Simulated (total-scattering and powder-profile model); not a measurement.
# Peak widths in the powder pattern of BaBi₃: size and strain

BaBi₃ in the cubic space group Pm3̄m, with a = 5.152 Å (computed by DFT). The lines were simulated for Cu Kα₁ and Kα₂ radiation with everything equal but the crystallites: large ones, ones of 12 nm and 5 nm, and ones with a microstrain of 0.1 %. The left panel shows the shape that the simulation gives one line, without its neighbours; the right one shows the widths of all lines. All widths are those of the Kα₁ line alone; the Kα₂ line beside it widens the peak that is measured.

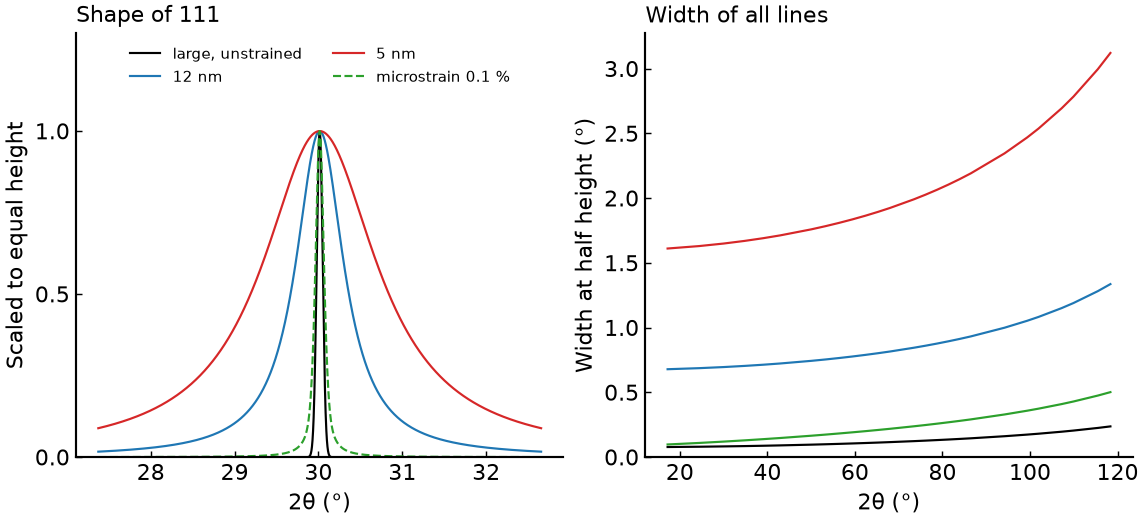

(111) at 30.0° is 0.083° wide for large, unstrained crystallites, which is the instrument's share, and 1.650° for crystallites of 5 nm. Scherrer's formula D = 0.9λ/(β cos θ), with the difference of 1.567° as β, gives 5.2 nm, close to the 5 nm put in. Microstrain, a spread of the lattice constants, broadens lines by 4ε tan θ and so acts most at high angles (0.098° to 0.502° wide over this range at 0.1 %), while the size broadens them by 1/cos θ, nearly evenly at low angles. That difference tells the two apart. The structure is taken as given: this run doesn't tell whether it is the form that the compound takes at room conditions.
